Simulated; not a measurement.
# Neighbours in V₃Ga, shell by shell

V₃Ga in the cubic space group Pm3̄n, a = 4.717 Å. Cell and atoms were relaxed with PBE with D3(BJ) dispersion.

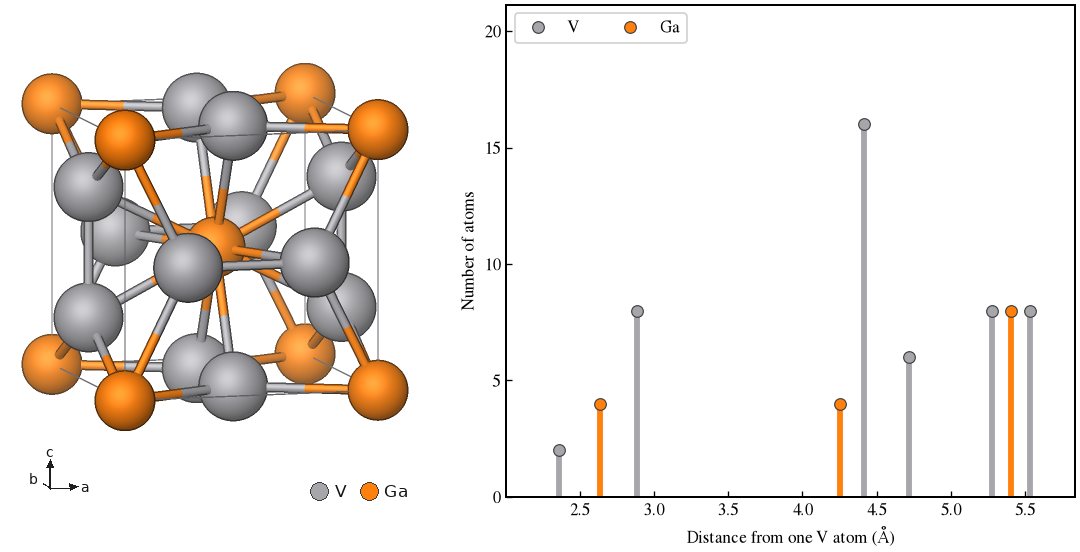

Counting outward from one V, the atoms come in shells: 2 V at 2.36 Å, 4 Ga at 2.64 Å, 8 V at 2.89 Å and 4 Ga at 4.25 Å. A pair distribution function has its peaks at these distances, each broadened by the atoms' motion. The nearest atoms are V themselves.

| distance (Å) | element | atoms |
| --- | --- | --- |
| 2.358 | V | 2 |
| 2.637 | Ga | 4 |
| 2.888 | V | 8 |
| 4.251 | Ga | 4 |
| 4.412 | V | 16 |
| 4.717 | V | 6 |
| 5.273 | V | 8 |
| 5.404 | Ga | 8 |
| 5.531 | V | 8 |

Whether V₃Ga takes this structure at room conditions isn't tested here.

The run (cell relaxation, PBE+D3(BJ), spin-polarised, V3Ga, 8 atoms, k-mesh 6×6×6, cutoff 420 eV) took 29 s on 4 threads of Arm Neoverse V2, shared host.
